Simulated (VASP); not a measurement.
# Driving VASP from ASE on CoPtO2, part 3 of 5

Do ASE scripts that read CoPtO2 from different structure formats give one answer, and do several routes find one equilibrium volume? All runs use PBE. Left out of this account: 1 further run (fields: a reference on another mesh). The start is a computed cell from the Materials Project.

VASP 6.6.1, plane waves and PAW; the level of theory is named at each step.

Still holding for the runs below: Oxides and halides of Co are often magnetic insulators, and a metal at this level, without U or exact exchange, may be an artefact.

So far. Step 2 (Total energy, forces and stress (PBE, through ASE)): The pressure is 6.36 GPa and the largest force 0.051 eV/Å, so the cell is not at a minimum at these settings. Step 3 (A single point (PBE, through ASE)): The energy lies -7.23 meV an atom from the first script, since this cell and mesh sample the zone at other points.

## Step 4: Relaxing cell and atoms (PBE, through ASE)

This step: PBE, spin-polarised from a ferromagnetic start (one magnetic atom a cell); plane waves and PAW (Co, Pt, O) (VASP 6.6.1).

System of this step: CoPtO2. It takes space group R-3m (No. 166, trigonal). The conventional cell has a = 2.825 Å, b = 2.825 Å, c = 17.818 Å, α = 90.00°, β = 90.00°, γ = 120.00°. Nearest to Co lie 6 O at 1.90 Å. Nearest to Pt lie 2 O at 2.00 Å. Nearest to O lie 3 Co at 1.90 Å and 1 Pt at 2.00 Å. Farther neighbours and most contacts between anions are not listed.

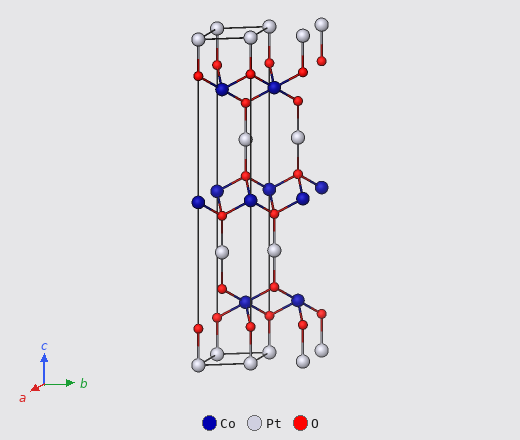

The cell of this step (cobalt blue, platinum light grey, oxygen red). 1×2×1 conventional cells are drawn. Some periodic images of atoms are drawn too.

Properties are meant for the cell that this level of theory prefers, so cell and atoms are relaxed first (ISIF = 3) until forces and stress are small; EDIFFG sets the threshold.

File run.py:

```python
import numpy as np
from ase.calculators.vasp import Vasp
from ase.io import read

atoms = read('CoPtO2.cif')

calc = Vasp(
    xc='pbe',
    pp='PBE',
    prec='Accurate',
    encut=520,
    ediff=1e-06,
    nelm=100,
    ismear=-1,
    sigma=0.05,
    lreal=False,
    algo='Normal',
    nbands=25,
    ispin=2,
    lasph=True,
    lmaxmix=4,
    lorbit=11,
    lwave=False,
    lcharg=False,
    kpar=4,
    ibrion=2,
    nsw=60,
    isif=3,
    ediffg=-0.01,
    pp_version='64',
    setups={'Co': '', 'Pt': '', 'O': ''},
    kpts=(12, 12, 12),
    gamma=True,
    txt='vasp.out',
    magmom=[2.0, 0.0, 0.0, 0.0],
)
atoms.calc = calc

print("energy (eV):", round(atoms.get_potential_energy(), 6))
print("Fermi level (eV):", round(calc.get_fermi_level(), 4))
print("forces (eV/A):")
print(np.round(atoms.get_forces(), 4))
print("stress (GPa, Voigt, tension positive):", np.round(atoms.get_stress() * 160.21766, 3))
print("magnetic moment (muB):", round(atoms.get_magnetic_moment(), 3))
print("cell (A, degrees):", np.round(atoms.cell.cellpar(), 4))
print("volume (A^3):", round(atoms.get_volume(), 4))
print("positions:")
print(np.round(atoms.get_scaled_positions(), 5))
```

File CoPtO2.cif:

```cif
data_CoPtO2
_cell_length_a 2.82453983
_cell_length_b 2.82453983
_cell_length_c 6.15919514
_cell_angle_alpha 103.25554290
_cell_angle_beta 103.25554290
_cell_angle_gamma 60.00000000
_space_group_name_H-M_alt 'P1'
_space_group_name_Hall 'P 1'
_space_group_IT_number 1
loop_
_space_group_symop_operation_xyz
'x,y,z'
loop_
_atom_site_label
_atom_site_type_symbol
_atom_site_symmetry_multiplicity
_atom_site_Wyckoff_symbol
_atom_site_fract_x
_atom_site_fract_y
_atom_site_fract_z
_atom_site_occupancy
Co1 Co 1 a 0.5000000000 0.5000000000 0.5000000000 1
Pt1 Pt 1 a 0.0000000000 0.0000000000 0.0000000000 1
O1 O 1 a 0.8877559700 0.8877559700 0.6632679100 1
O2 O 1 a 0.1122440300 0.1122440300 0.3367320900 1
```

PAW data sets: Co, Pt and O (PBE family, release 64).

Run with:

```console
> export ASE_VASP_COMMAND="mpirun -np 4 vasp_std"
> python run.py
```

The program printed:

```text
energy (eV): -26.431648
Fermi level (eV): 8.3826
forces (eV/A):
[[ 0.      0.     -0.    ]
 [ 0.     -0.     -0.    ]
 [-0.     -0.      0.0082]
 [ 0.      0.     -0.0082]]
stress (GPa, Voigt, tension positive): [ 0.008  0.008  0.054 -0.    -0.    -0.   ]
magnetic moment (muB): -0.0
cell (A, degrees): [  2.8516   2.8516   6.2029 103.2886 103.2886  60.    ]
volume (A^3): 42.1144
positions:
[[0.5     0.5     0.5    ]
 [0.      0.      0.     ]
 [0.88769 0.88769 0.66307]
 [0.11231 0.11231 0.33693]]
```

It took 8.2 min on 4 MPI ranks of Intel Xeon Platinum 8259CL at 2.50GHz (Skylake/Cascade Lake), shared host; peak memory 1.8 GiB.

The INCAR that ASE wrote:

```
ENCUT = 520.000000
SIGMA = 0.050000
EDIFF = 1.00e-06
EDIFFG = -1.00e-02
ALGO = Normal
GGA = PE
PREC = Accurate
IBRION = 2
ISIF = 3
ISMEAR = -1
ISPIN = 2
KPAR = 4
LMAXMIX = 4
LORBIT = 11
NBANDS = 25
NELM = 100
NSW = 60
MAGMOM = 1*2.0000 3*0.0000
LASPH = .TRUE.
LCHARG = .FALSE.
LWAVE = .FALSE.
LREAL = .FALSE.
```

The KPOINTS that ASE wrote:

```
KPOINTS created by Atomic Simulation Environment
0
Gamma
12 12 12
0 0 0
```

VASP's own log, vasp.out:

```text
[... set-up lines as in an earlier step ...]
 entering main loop
       N       E                     dE             d eps       ncg     rms          rms(c)
DAV:   1     0.239370156787E+03    0.23937E+03   -0.15006E+04 19180   0.137E+03
DAV:   2    -0.123487166771E+02   -0.25172E+03   -0.22567E+03 20022   0.333E+02
DAV:   3    -0.307036881516E+02   -0.18355E+02   -0.17685E+02 22741   0.999E+01
DAV:   4    -0.309853310749E+02   -0.28164E+00   -0.28116E+00 22000   0.124E+01
DAV:   5    -0.309909937714E+02   -0.56627E-02   -0.56621E-02 23804   0.180E+00    0.301E+01
DAV:   6    -0.391329327821E+02   -0.81419E+01   -0.78116E+01 22316   0.110E+02    0.529E+01
DAV:   7    -0.272246552608E+02    0.11908E+02   -0.24216E+01 25288   0.953E+01    0.149E+01
DAV:   8    -0.264797379906E+02    0.74492E+00   -0.44225E+00 27818   0.362E+01    0.839E+00
DAV:   9    -0.264227924922E+02    0.56945E-01   -0.83854E-01 24574   0.996E+00    0.279E+00
DAV:  10    -0.264195670771E+02    0.32254E-02   -0.77498E-02 25990   0.300E+00    0.107E+00
DAV:  11    -0.264167621255E+02    0.28050E-02   -0.13325E-02 25692   0.131E+00    0.412E-01
DAV:  12    -0.264170298028E+02   -0.26768E-03   -0.14401E-03 26362   0.385E-01    0.232E-01
DAV:  13    -0.264168650333E+02    0.16477E-03   -0.21803E-04 27440   0.192E-01    0.151E-01
DAV:  14    -0.264168166236E+02    0.48410E-04   -0.63766E-05 26835   0.973E-02    0.785E-02
DAV:  15    -0.264168081006E+02    0.85230E-05   -0.17820E-05 26838   0.468E-02    0.405E-02
DAV:  16    -0.264168083235E+02   -0.22293E-06   -0.37169E-06 19651   0.189E-02
   1 F= -.26416808E+02 E0= -.26411464E+02  d E =-.264168E+02  mag=    -0.0001
 curvature:   0.00 expect dE= 0.000E+00 dE for cont linesearch  0.000E+00
 trial: gam= 0.00000 g(F)=  0.247E-03 g(S)=  0.967E-01 ort = 0.000E+00 (trialstep = 0.100E+01)
 search vector abs. value=  0.969E-01
 bond charge predicted
       N       E                     dE             d eps       ncg     rms          rms(c)
DAV:   1    -0.271772058842E+02   -0.76040E+00   -0.14700E+01 21269   0.388E+01    0.670E+00
DAV:   2    -0.268526675820E+02    0.32454E+00   -0.25503E+00 24167   0.306E+01    0.680E+00
DAV:   3    -0.266262139812E+02    0.22645E+00   -0.39875E+00 25587   0.246E+01    0.566E+00
DAV:   4    -0.264198319095E+02    0.20638E+00   -0.38357E-01 26676   0.101E+01    0.222E+00
DAV:   5    -0.264073063897E+02    0.12526E-01   -0.22848E-02 26174   0.203E+00    0.158E+00
DAV:   6    -0.264020033224E+02    0.53031E-02   -0.12903E-02 21970   0.962E-01    0.413E-01
DAV:   7    -0.264005599602E+02    0.14434E-02   -0.27995E-03 26632   0.780E-01    0.952E-02
DAV:   8    -0.264005646671E+02   -0.47069E-05   -0.27608E-04 26415   0.162E-01    0.419E-02
DAV:   9    -0.264005582376E+02    0.64294E-05   -0.14323E-05 23192   0.467E-02    0.147E-02
DAV:  10    -0.264005579366E+02    0.30104E-06   -0.24452E-06 20709   0.133E-02
   2 F= -.26400558E+02 E0= -.26394259E+02  d E =0.162504E-01  mag=     0.0000
[... from here on, the cycles between the ionic steps are left out ...]
   3 F= -.26436949E+02 E0= -.26431180E+02  d E =-.201411E-01  mag=    -0.0000
   4 F= -.26436949E+02 E0= -.26431190E+02  d E =-.201410E-01  mag=    -0.0000
   5 F= -.26437365E+02 E0= -.26431586E+02  d E =-.415562E-03  mag=    -0.0000
   6 F= -.26437368E+02 E0= -.26431580E+02  d E =-.418789E-03  mag=    -0.0000
   7 F= -.26437198E+02 E0= -.26431362E+02  d E =0.170226E-03  mag=    -0.0000
   8 F= -.26437393E+02 E0= -.26431596E+02  d E =-.248300E-04  mag=     0.0000
   9 F= -.26437394E+02 E0= -.26431611E+02  d E =-.257918E-04  mag=     0.0000
  10 F= -.26437386E+02 E0= -.26431603E+02  d E =-.174707E-04  mag=     0.0000
  11 F= -.26437390E+02 E0= -.26431601E+02  d E =-.218572E-04  mag=     0.0000
  12 F= -.26437393E+02 E0= -.26431600E+02  d E =-.244479E-04  mag=     0.0000
  13 F= -.26437393E+02 E0= -.26431604E+02  d E =-.249622E-04  mag=    -0.0000
 curvature:  -0.20 expect dE=-0.334E-04 dE for cont linesearch -0.129E-06
 trial: gam= 0.34079 g(F)=  0.113E-03 g(S)=  0.575E-04 ort =-0.214E-04 (trialstep = 0.742E+00)
 search vector abs. value=  0.236E-03
 bond charge predicted
       N       E                     dE             d eps       ncg     rms          rms(c)
DAV:   1    -0.264373922140E+02    0.12584E-05   -0.30823E-02 18924   0.112E+00    0.770E-02
DAV:   2    -0.264374518602E+02   -0.59646E-04   -0.64055E-04 22999   0.220E-01    0.574E-02
DAV:   3    -0.264374531231E+02   -0.12629E-05   -0.73887E-05 24161   0.199E-01    0.411E-02
DAV:   4    -0.264374393833E+02    0.13740E-04   -0.25987E-05 25291   0.121E-01    0.170E-02
DAV:   5    -0.264374392751E+02    0.10825E-06   -0.17747E-06 14668   0.184E-02
  14 F= -.26437439E+02 E0= -.26431648E+02  d E =-.462212E-04  mag=     0.0000
 trial-energy change:   -0.000046  1 .order   -0.000048   -0.000121    0.000026
 step:   0.6128(harm=  0.6128)  dis= 0.00143  next Energy=   -26.437443 (dE=-0.499E-04)
 reached required accuracy - stopping structural energy minimisation
```

From OUTCAR (step 4):

```text
  LATTYP: Found a trigonal (rhomboedric) cell.
 ALAT       =     6.1591951390
 COS(alpha) =     0.8948480132

The static configuration has the point symmetry D_3d.

 Found    189 irreducible k-points:

   NELECT =      31.0000    total number of electrons

 E-fermi :   8.3826

 spin component 1
 k-point     1 :       0.0000    0.0000    0.0000
  band No.  band energies     occupation
    ...
     12       6.4559      1.00000
     13       6.4559      1.00000
     14       6.7514      1.00000
     15       6.7514      1.00000
     16       6.8679      1.00000
     17      10.1415      0.00000
     18      10.1415      0.00000
     19      10.9696      0.00000
     20      13.8627      0.00000
     21      17.1481      0.00000
    ...

 k-point     2 :       0.0833    0.0000    0.0000
  band No.  band energies     occupation
    ...
     12       6.3620      1.00000
     13       6.4823      1.00000
     14       6.7424      1.00000
     15       6.8978      1.00000
     16       6.9090      1.00000
     17       9.9835      0.00000
     18      10.0789      0.00000
     19      11.0846      0.00000
     20      14.2687      0.00000
     21      17.3410      0.00000
    ...

 k-point     3 :       0.1667    0.0000    0.0000
  band No.  band energies     occupation
    ...
     12       5.9817      1.00000
     13       6.4767      1.00000
     14       6.7716      1.00000
     15       7.0593      1.00000
     16       7.2163      1.00000
     17       9.6420      0.00000
     18       9.9212      0.00000
     19      11.3286      0.00000
     20      15.2629      0.00000
     21      17.8814      0.00000
    ...

 k-point     4 :       0.2500    0.0000    0.0000
  band No.  band energies     occupation
    ...
     12       6.4666      1.00000
     13       6.5879      1.00000
     14       6.7889      1.00000
     15       7.2283      1.00000
     16       7.4551      1.00000
     17       9.3483      0.00000
     18       9.7487      0.00000
     19      11.5126      0.00000
     20      16.4648      0.00000
     21      18.5698      0.00000
    ...

  Total       -0.0021847     -0.0021847     -0.0140767      0.0000000      0.0000000      0.0000000
  in kB       -0.0831120     -0.0831120     -0.5355269      0.0000000      0.0000000      0.0000000
  external PRESSURE =      -0.2339169 kB  Pullay stress =       0.0000000 kB

  energy-cutoff  :      520.00
  volume of cell :       42.11
      direct lattice vectors                 reciprocal lattice vectors
     2.851566183  0.000000000 -0.000000000     0.350684479 -0.202467778  0.055737206
     1.425783092  2.469528755 -0.000000000     0.000000000  0.404935556  0.055737206
    -1.425783094 -0.823176253  5.980445709     0.000000000  0.000000000  0.167211617

 POSITION                                       TOTAL-FORCE (eV/Angst)
 -----------------------------------------------------------------------------------
      1.42578      0.82318      2.99022         0.000000      0.000000     -0.000000
      0.00000      0.00000      0.00000         0.000000     -0.000000     -0.000000
      2.85157      1.64635      3.96545        -0.000000     -0.000000      0.008223
     -0.00000     -0.00000      2.01499         0.000000      0.000000     -0.008223
 -----------------------------------------------------------------------------------
    total drift:                               -0.000000     -0.000000      0.000000

  FREE ENERGIE OF THE ION-ELECTRON SYSTEM (eV)
  ---------------------------------------------------
  free  energy   TOTEN  =       -26.4374392751 eV

  energy  without entropy=      -26.4258558030  energy(sigma->0) =      -26.43164754

 reached required accuracy - stopping structural energy minimisation

 total charge
# of ion       s       p       d       tot
------------------------------------------
    1        0.418   0.635   7.334   8.387
    2        0.634   0.541   7.994   9.168
    3        1.558   3.441   0.000   5.000
    4        1.558   3.441   0.000   5.000
--------------------------------------------------
tot          4.169   8.058  15.328  27.555

 magnetization (x)
# of ion       s       p       d       tot
------------------------------------------
    1        0.000   0.000  -0.000  -0.000
    2        0.000  -0.000   0.000   0.000
    3        0.000   0.000   0.000   0.000
    4        0.000   0.000   0.000   0.000
--------------------------------------------------
tot          0.000   0.000  -0.000   0.000

[... 5 parts as in an earlier step ...]

[... 5 further parts left out ...]
```

The run keeps the 12 symmetry operations of its start, so it cannot find a distortion of lower symmetry.

Relaxation path:

```csv
step,energy less that of the first step (eV),largest force (eV/Å),pressure (GPa),volume (Å³)
1,0.0000,0.0506,6.36,41.04
2,0.0162,0.0757,-7.59,43.50
3,-0.0201,0.0026,-0.02,42.06
4,-0.0201,0.0015,0.13,42.04
5,-0.0206,0.0431,0.10,42.09
6,-0.0206,0.0412,0.35,42.08
7,-0.0204,0.0133,-0.64,42.23
8,-0.0206,0.0332,-0.18,42.13
9,-0.0206,0.0356,-0.35,42.12
10,-0.0206,0.0376,0.00,42.10
11,-0.0206,0.0359,-0.05,42.11
12,-0.0206,0.0344,-0.09,42.12
13,-0.0206,0.0342,-0.15,42.12
14,-0.0206,0.0082,-0.02,42.11
```

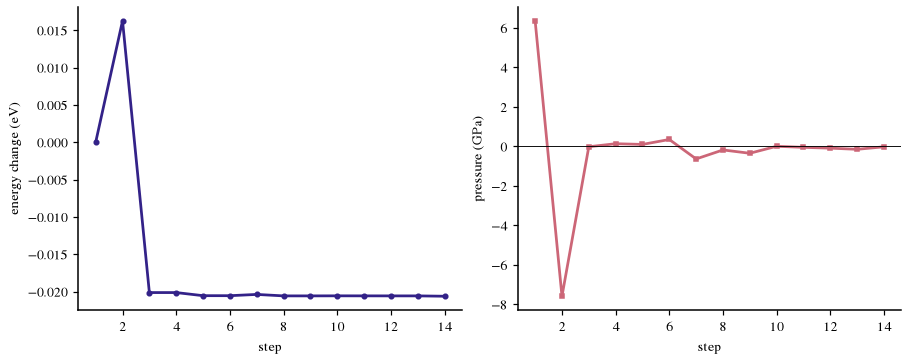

Energy and pressure along the relaxation.

```csv
"conventional cell, symmetrised",before,after,change
a (Å),2.825,2.852,+1.0 %
b (Å),2.825,2.852,+1.0 %
c (Å),17.818,17.941,+0.7 %
volume (Å³/atom),10.26,10.53,+2.6 %
```

The relaxed structure:

```cif
data_structure
_symmetry_space_group_name_H-M 'P 1'
_symmetry_Int_Tables_number 1
_cell_length_a 2.8516
_cell_length_b 2.8516
_cell_length_c 6.2029
_cell_angle_alpha 103.289
_cell_angle_beta 103.289
_cell_angle_gamma 60.000
_cell_volume 42.11
loop_
_atom_site_label
_atom_site_type_symbol
_atom_site_fract_x
_atom_site_fract_y
_atom_site_fract_z
_atom_site_occupancy
Co1 Co 0.50000 0.50000 0.50000 1
Pt2 Pt 0.00000 0.00000 0.00000 1
O3 O 0.88769 0.88769 0.66307 1
O4 O 0.11231 0.11231 0.33693 1
```

Numbers from this step:

- electrons: 31
- bands: 25
- irreducible k points: 189
- free energy (TOTEN): -26.44 eV
- energy at zero smearing: -26.43 eV
- Fermi energy: 8.383 eV
- pressure: -0.02339 GPa
- SCF cycles over all ionic steps: 90

The spin moment in the PAW sphere vanishes on all atoms.

It ends with a largest force of 0.008 eV/Å and a pressure of -0.02 GPa.

[end of part 3 of 5]

[Lines on the potential files, build, host, timing and source positions are cut from VASP's logs without a mark.]

[Logs are printed without paths, hosts, clocks, repeated set-up lines and the standing remarks that a program may print on its own settings, such as how far it seeks lower states.]

[Hosts, paths, dates, database ids (printed as entryN), source tags and the programs' standing remarks are cut or masked in the printed files.]

[A measured line is paired with the nearest computed mode of its activity, which favours agreement.]

[In band tables of VASP the shares of atoms and orbitals are scaled to a sum of 1 inside the atoms' spheres.]
